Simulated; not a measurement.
# LuMn₂Ge₂: which moments are parallel?

LuMn₂Ge₂, tetragonal, space group I4/mmm (No. 139). Collinear spins, LDA. Red arrows stand for moments up, blue ones for moments down; the arrows' direction in space is only a way to draw them. Other atoms are drawn small. Thin lines mark a cell that repeats in the calculation.

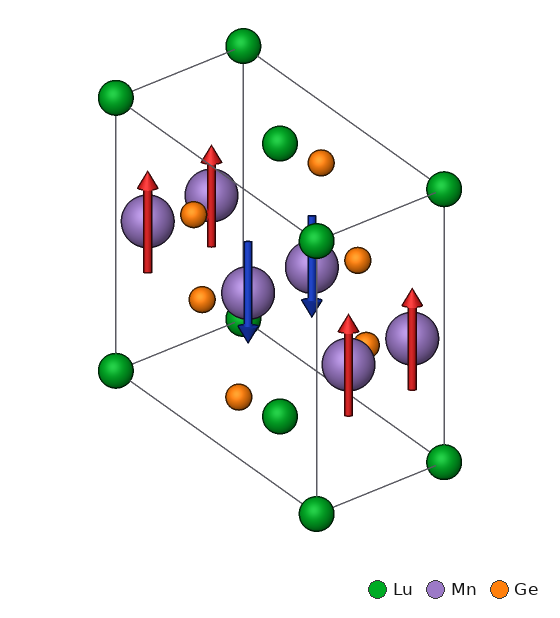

The Mn atoms carry 2.34 μB each, as the program attributes them to the atoms. Counted once each, as many moments point up as down, so the order is antiferromagnetic; the picture shows some atoms more than once. Seen from any one Mn atom, of the 4 Mn at 2.84 Å, 2 are parallel and 2 antiparallel; all four Mn at 4.02 Å are antiparallel; both Mn at 5.43 Å are antiparallel. One run doesn't tell whether another order has a lower energy.

Measured cost: 2 min on 4 threads of Arm Neoverse V1, shared host (SCF, LDA, spin-polarised, LuMn2Ge2, 10 atoms, k-mesh 14×14×7, cutoff 420 eV).
